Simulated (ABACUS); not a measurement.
**Run report: CrBr2, band-structure run (part 1 of 2)**

CrBr2 (C2/m, 3 atoms in the cell), computed with Kohn-Sham DFT of a periodic cell, r2SCAN, SG15 ONCV 1.2 PBE, spin-polarised (ABACUS 3.10.1).

The structure derives from a Materials Project entry.

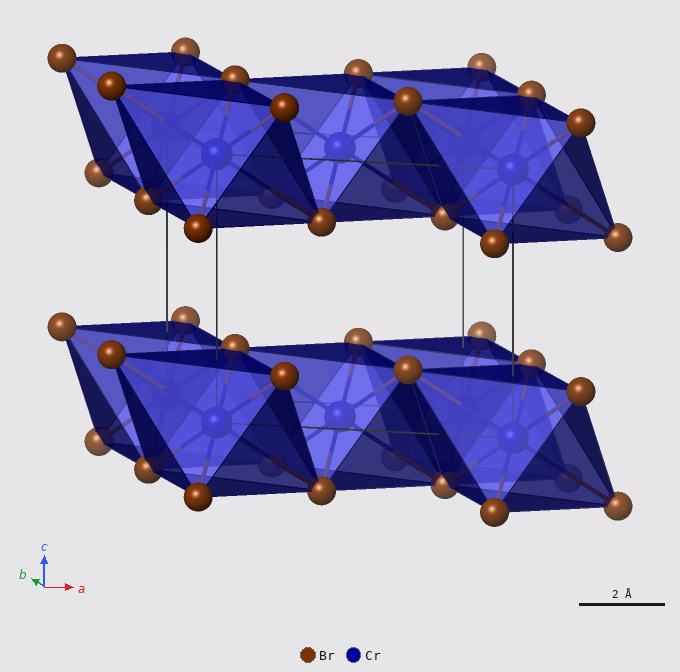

The structure (polyhedral view of the cell 2 times as large as that of the calculation, set on its symmetry axes, seen slightly off an axis; polyhedra are completed across the faces of the cell). An atom can appear more than once, as a periodic image.

## Input
```
INPUT_PARAMETERS
suffix              CrBr2
calculation         scf
basis_type          pw
pseudo_dir          ./
symmetry            1
dft_functional      MGGA_X_R2SCAN+MGGA_C_R2SCAN
ecutwfc             110
pseudo_rcut         7
nspin               2
nbands              26
ks_solver           dav
smearing_method     fd
smearing_sigma      0.00367493
scf_thr             1e-08
scf_nmax            100
mixing_type         broyden
mixing_beta         0.4
cal_force           1
cal_stress          1
mixing_tau          1
out_chg             1
kpar                4
```

## File STRU
```
ATOMIC_SPECIES
Br 79.9040 Br_ONCV_PBE-1.2.upf
Cr 51.9961 Cr_ONCV_PBE-1.2.upf

LATTICE_CONSTANT
1.8897261246

LATTICE_VECTORS
3.7446690000 -1.8310550000 0.0000000000
3.7446690000 1.8310550000 0.0000000000
-0.7268470000 0.0000000000 6.4659460000

ATOMIC_POSITIONS
Direct

Br
0.0
2
0.3542260000 0.3542260000 0.7667720000 1 1 1 mag 0
0.6457740000 0.6457740000 0.2332280000 1 1 1 mag 0

Cr
0.0
1
0.0000000000 0.0000000000 0.0000000000 1 1 1 mag 3
```

## File KPT
```
K_POINTS
0
Gamma
5 5 3 0 0 0
```

Hardware: 4 threads of Intel Xeon @ 2.50GHz (Skylake/Cascade Lake), 189 GiB of memory available, shared host.

Launched with:
```bash
OMP_NUM_THREADS=1 mpirun -np 4 abacus > log
```

## Output
```
ABACUS v3.10.1

               Atomic-orbital Based Ab-initio Computation at UStc

 ------------------------------------------------------------------------------------

 READING GENERAL INFORMATION
                           global_out_dir = OUT.CrBr2/
                           global_in_card = INPUT
                               pseudo_dir = ./
                              orbital_dir =
                                    DSIZE = 4
                                    GSIZE = 1

 READING UNITCELL INFORMATION
                                    ntype = 2
                  lattice constant (Bohr) = 1.88973
              lattice constant (Angstrom) = 1

 READING ATOM TYPE 1
                               atom label = Br
                      L=0, number of zeta = 1
                      L=1, number of zeta = 1
                      L=2, number of zeta = 1
             number of atom for this type = 2
               magnetization of element 1 = 0

 READING ATOM TYPE 2
                               atom label = Cr
                      L=0, number of zeta = 1
                      L=1, number of zeta = 1
                      L=2, number of zeta = 1
             number of atom for this type = 1
               magnetization of element 2 = 3

                        TOTAL ATOM NUMBER = 3
DIRECT COORDINATES
    atom                   x                   y                   z     mag                  vx                  vy                  vz
taud_Br1            0.3542260000        0.3542260000        0.7667720000  0.0000        0.0000000000        0.0000000000        0.0000000000
taud_Br2            0.6457740000        0.6457740000        0.2332280000  0.0000        0.0000000000        0.0000000000        0.0000000000
taud_Cr1            0.0000000000        0.0000000000        0.0000000000  3.0000        0.0000000000        0.0000000000        0.0000000000

                          Volume (Bohr^3) = 598.375
                             Volume (A^3) = 88.6699

 Lattice vectors: (Cartesian coordinate: in unit of a_0)
             +3.74467            -1.83106                  +0
             +3.74467            +1.83106                  +0
            -0.726847                  +0            +6.46595
 Reciprocal vectors: (Cartesian coordinate: in unit of 2 pi/a_0)
            +0.133523           -0.273067          +0.0150095
            +0.133523           +0.273067          +0.0150095
                   -0                  -0           +0.154656
 The esolver type has been set to : ksdft_pw

                PAO radial cut off (Bohr) = 7

 Read in pseudopotential file is Br_ONCV_PBE-1.2.upf
                     pseudopotential type = NC
          exchange-correlation functional = PBE
                 nonlocal core correction = 0
                        valence electrons = 7
                                     lmax = 2
                           number of zeta = 0
                     number of projectors = 6
                           L of projector = 0
                           L of projector = 0
                           L of projector = 1
                           L of projector = 1
                           L of projector = 2
                           L of projector = 2
 XC functional updated to : MGGA_X_R2SCAN+MGGA_C_R2SCAN
          exchange-correlation functional = MGGA_X_R2SCAN+MGGA_C_R2SCAN
                PAO radial cut off (Bohr) = 7

 Read in pseudopotential file is Cr_ONCV_PBE-1.2.upf
                     pseudopotential type = NC
          exchange-correlation functional = PBE
                 nonlocal core correction = 0
                        valence electrons = 14
                                     lmax = 2
                           number of zeta = 0
                     number of projectors = 6
                           L of projector = 0
                           L of projector = 0
                           L of projector = 1
                           L of projector = 1
                           L of projector = 2
                           L of projector = 2
 XC functional updated to : MGGA_X_R2SCAN+MGGA_C_R2SCAN
          exchange-correlation functional = MGGA_X_R2SCAN+MGGA_C_R2SCAN
     initial pseudo atomic orbital number = 0
 The readin total magnetization is 3

 SETUP THE ELECTRONS NUMBER
            electron number of element Br = 7
      total electron number of element Br = 14
            electron number of element Cr = 14
      total electron number of element Cr = 14
            AUTOSET number of electrons:  = 28
                           occupied bands = 14
                                   NBANDS = 26
                                   NLOCAL = 27

%%%%%%%%%%%%%%%%%%%%%%%%%%%%%%%%%%%%%%%%%%%%%%%%%%%%%%%%%%%%%%%%%%%%%%%%%%%%%%%%%%%%%%%%%%%%%%%%%%%%%%%%%%
 Warning: the number of valence electrons in pseudopotential > 6 for Cr: [Ar] 3d5 4s1
 Pseudopotentials with additional electrons can yield (more) accurate outcomes, but may be less efficient.
 If you're confident that your chosen pseudopotential is appropriate, you can safely ignore this warning.
%%%%%%%%%%%%%%%%%%%%%%%%%%%%%%%%%%%%%%%%%%%%%%%%%%%%%%%%%%%%%%%%%%%%%%%%%%%%%%%%%%%%%%%%%%%%%%%%%%%%%%%%%%

 SETUP THE PLANE WAVE BASIS
 energy cutoff for charge/potential (unit:Ry) = 440
            fft grid for charge/potential = [ 54, 54, 90 ]
                        fft grid division = [ 1, 1, 1 ]
        big fft grid for charge/potential = [ 54, 54, 90 ]
                                     nbxx = 262440
                                     nrxx = 262440

 SETUP PLANE WAVES FOR CHARGE/POTENTIAL
                    number of plane waves = 93213
                         number of sticks = 1721

 PARALLEL PW FOR CHARGE/POTENTIAL
     PROC   COLUMNS(POT)             PW
        1           1721          93213
 --------------- sum -------------------
        1           1721          93213
                            number of |g| = 24064
                                  max |g| = 39.8003
                                  min |g| = 0

----------- Double Check Mixing Parameters Begin ------------
mixing_type: broyden
mixing_beta: 0.4
mixing_gg0: 1
mixing_gg0_min: 0.1
mixing_beta_mag: 1.6
mixing_gg0_mag: 0
mixing_ndim: 8
----------- Double Check Mixing Parameters End ------------

 LATTICE VECTORS: (CARTESIAN COORDINATE: IN UNIT OF A0)
             +3.74467            -1.83106                  +0
             +3.74467            +1.83106                  +0
            -0.726847                  +0            +6.46595
                       right hand lattice = 1
                                   NORM_A = 4.16837
                                   NORM_B = 4.16837
                                   NORM_C = 6.50667
                           ALPHA (DEGREE) = 95.7595
                           BETA  (DEGREE) = 95.7595
                           GAMMA (DEGREE) = 52.1151

 The lattice vectors have been changed (STRU_SIMPLE.cif)

(for optimal symmetric configuration:)
                             BRAVAIS TYPE = 13
                     BRAVAIS LATTICE NAME = 13. Monoclinic A (base-center)
                                    ibrav = 13
                                    IBRAV = 13
                                  BRAVAIS = BASE CENTERED MONOLINIC CELL
                       LATTICE CONSTANT A = 7.48934
                                B/A RATIO = 0.488976
                                C/A RATIO = 1.24928
                                COS(BETA) = -0.722777
Original cell was already a primitive cell.
                        ROTATION MATRICES = 4
              PURE POINT GROUP OPERATIONS = 4
                   SPACE GROUP OPERATIONS = 4
                                       C2 = 1
                                       C3 = 0
                                       C4 = 0
                                       C6 = 0
                                       S1 = 1
                                       S3 = 0
                                       S4 = 0
                                       S6 = 0
                              POINT GROUP = C_2h
                                       C2 = 1
                                       C3 = 0
                                       C4 = 0
                                       C6 = 0
                                       S1 = 1
                                       S3 = 0
                                       S4 = 0
                                       S6 = 0
               POINT GROUP IN SPACE GROUP = C_2h

 SETUP K-POINTS
                                    nspin = 2
                   Input type of k points = Monkhorst-Pack(Gamma)
                                   nkstot = 75
                       right hand lattice = 1
(for reciprocal lattice: )
                             BRAVAIS TYPE = 13
                     BRAVAIS LATTICE NAME = 13. Monoclinic A (base-center)
                                    ibrav = 13
                       right hand lattice = 1
(for k-lattice: )
                             BRAVAIS TYPE = 13
                     BRAVAIS LATTICE NAME = 13. Monoclinic A (base-center)
                                    ibrav = 13
                       right hand lattice = 1
                        ROTATION MATRICES = 4
                               nkstot_ibz = 24
K-POINTS REDUCTION ACCORDING TO SYMMETRY
     IBZ    DIRECT_X    DIRECT_Y    DIRECT_Z  WEIGHT  ibz2bz
       1  0.00000000  0.00000000  0.00000000  0.0133       0
       2  0.20000000  0.00000000  0.00000000  0.0533       1
       3  0.40000000  0.00000000  0.00000000  0.0533       2
       4  0.20000000  0.20000000  0.00000000  0.0267       6
       5  0.40000000  0.20000000  0.00000000  0.0533       7
       6 -0.20000000  0.40000000  0.00000000  0.0533       8
       7 -0.20000000  0.20000000  0.00000000  0.0267       9
       8  0.40000000  0.40000000  0.00000000  0.0267      12
       9 -0.40000000  0.40000000  0.00000000  0.0267      13
      10  0.00000000  0.00000000  0.33333333  0.0267      25
      11  0.20000000  0.00000000  0.33333333  0.0533      26
      12  0.40000000  0.00000000  0.33333333  0.0533      27
      13  0.40000000  0.00000000 -0.33333333  0.0533      28
      14 -0.20000000  0.00000000  0.33333333  0.0533      29
      15  0.20000000  0.20000000  0.33333333  0.0267      31
      16  0.40000000  0.20000000  0.33333333  0.0533      32
      17 -0.40000000  0.20000000  0.33333333  0.0533      33
      18 -0.20000000  0.20000000  0.33333333  0.0533      34
      19  0.40000000  0.40000000  0.33333333  0.0267      37
      20 -0.40000000  0.40000000  0.33333333  0.0533      38
      21 -0.20000000  0.40000000  0.33333333  0.0533      39
      22  0.40000000  0.40000000 -0.33333333  0.0267      43
      23  0.40000000  0.20000000 -0.33333333  0.0533      44
      24  0.20000000  0.20000000 -0.33333333  0.0267      49

                               nkstot now = 24
[... K-POINTS DIRECT COORDINATES: 24 rows ...]

           k-point number in this process = 6
       minimum distributed K point number = 6
[... stars of the k points ...]
                             nks(nspin=2) = 12
                          nkstot(nspin=2) = 48

[... K-POINTS CARTESIAN COORDINATES: 12 rows ...]

[... K-POINTS DIRECT COORDINATES: 12 rows ...]

 SETUP PLANE WAVES FOR WAVE FUNCTIONS
     energy cutoff for wavefunc (unit:Ry) = 110
              fft grid for wave functions = [ 54, 54, 90 ]
                    number of plane waves = 13579
                         number of sticks = 469

 PARALLEL PW FOR WAVE FUNCTIONS
     PROC   COLUMNS(POT)             PW
        1            469          13579
 --------------- sum -------------------
        1            469          13579

 SETUP NONLOCAL PSEUDOPOTENTIALS IN PLANE WAVE BASIS
 Br non-local projectors:
 projector 1 L=0
 projector 2 L=0
 projector 3 L=1
 projector 4 L=1
 projector 5 L=2
 projector 6 L=2
 Cr non-local projectors:
 projector 1 L=0
 projector 2 L=0
 projector 3 L=1
 projector 4 L=1
 projector 5 L=2
 projector 6 L=2
      TOTAL NUMBER OF NONLOCAL PROJECTORS = 54

 Init Non-Local PseudoPotential table :
 Init Non-Local-Pseudopotential done.

                                     npwx = 11691

 -------------------------------------------
 SELF-CONSISTENT
 -------------------------------------------
                                 init_chg = atomic

 PW ALGORITHM --------------- ION=   1  ELEC=   1--------------------------------

 Notice: Threshold on eigenvalues was too large.
 hsover_error=0.28 > DRHO=0.0825218
 Origin diag ethr = 0.01
 New diag ethr = 0.000294721
          total magnetism (Bohr mag/cell) = 4
       absolute magnetism (Bohr mag/cell) = 4.18947
                        nelec for spin up = 16
                      nelec for spin down = 12

 Density error is 0.0862989304722
                          Error Threshold = 0.000294720535835
----------------------------------------------------------
     Energy           Rydberg                 eV
----------------------------------------------------------
 E_KohnSham     -221.7079992886      -3016.4920825048
 E_Harris       -219.4877276122      -2986.2837365985
 E_Fermi        0.3048254274         4.1473627080
----------------------------------------------------------

 PW ALGORITHM --------------- ION=   1  ELEC=   2--------------------------------
          total magnetism (Bohr mag/cell) = 4.00000000007
       absolute magnetism (Bohr mag/cell) = 4.43006408205
                        nelec for spin up = 16
                      nelec for spin down = 12

 Density error is 0.0224750180895
                          Error Threshold = 0.000308210465972
----------------------------------------------------------
     Energy           Rydberg                 eV
```
